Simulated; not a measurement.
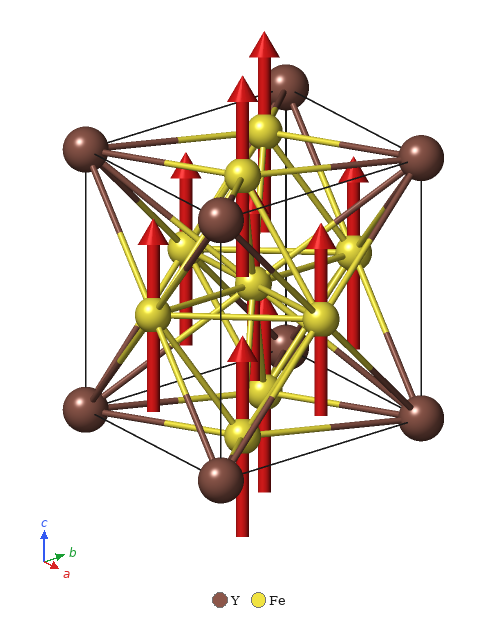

Drawn in the ball-and-stick manner and seen slightly off an axis. The frame is the simulation cell; atoms at its boundary are shown with their periodic copies. Arrows are the site magnetic moments above 0.25 μB; longer means larger, and red and blue are up and down (without spin-orbit coupling the axis itself is arbitrary).

This is the state reached for YFe$_{5}$. Level of theory and settings: unnamed code, DFT PBEsol, scalar-relativistic, plane waves, PAW, a kinetic-energy cutoff of 420 eV, k-points on a 12×12×10 grid, Gaussian smearing of 0.1 eV, collinear spins.

> Name the magnetic order and give the moments.

Ferromagnetic (within this cell). Site moments: 5 Fe +1.8 to +2.0 μB. The net spin moment of the whole cell is 8.9 μB, including what lies between the atoms and on sites without an arrow.

The model was built from a structure as deposited in the Crystallography Open Database. A relaxation with DFT PBEsol, scalar-relativistic, plane waves, PAW gave the geometry drawn.

Cost: the PBEsol cell relaxation behind this (6 atoms in its input) took 11 min on one thread of Arm Neoverse V1, with a peak memory of 1 GiB. The command was `dft run input.yaml --threads 1 --pin off --max-ram 2560MiB --backend cpu --events-out ev --progress --plain --runs-dir out`. The host was shared, and the program was a development build.
